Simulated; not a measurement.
# MoS₂: the dielectric function

MoS₂ (space group R3m, No. 160), with a = 3.160 Å and c = 18.450 Å. The response was computed with PBE, for independent particles, on a mesh of 12 × 12 × 12 k-points, with Gaussian lines of 0.25 eV full width.

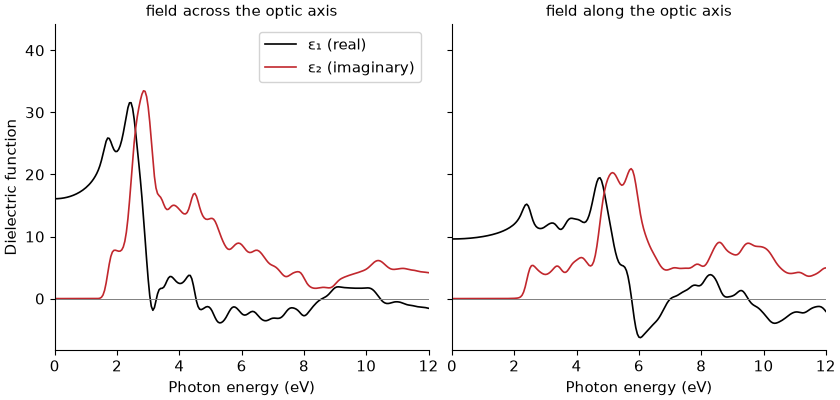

With the ions held still, the dielectric constant at zero frequency is 16.08 with the field across the optic axis; its root, 4.01, is the refractive index between the lattice vibrations and the gap. ε₂ is largest at 2.9 eV, where it reaches 33.5, with a further clear peak at 4.5 eV. ε₁ first turns negative at 3.1 eV. With the field along the optic axis, ε₁ starts from 9.60 (an index of 3.10). ε₂ is largest at 5.8 eV (20.9) and almost as large at 5.2 eV, with further clear peaks at 8.6 and 9.5 eV. ε₁ first turns negative at 5.8 eV. The smallest vertical gap on the mesh is 1.71 eV.

Weak waves in the curves can still stem from the k-mesh. Local fields are left out. The smallest gap of all, 1.02 eV on the mesh, is indirect; the weak absorption that sets in there needs phonons and is missing here. PBE as a rule gives too small gaps, so direct absorption probably starts at a higher energy in the real crystal.

Measured cost: 37 s on 4 threads of Arm Neoverse V1, shared host (SCF and optical response, PBE, MoS2, 3 atoms, k-mesh 8×8×8, cutoff 420 eV, dense mesh 12×12×12).
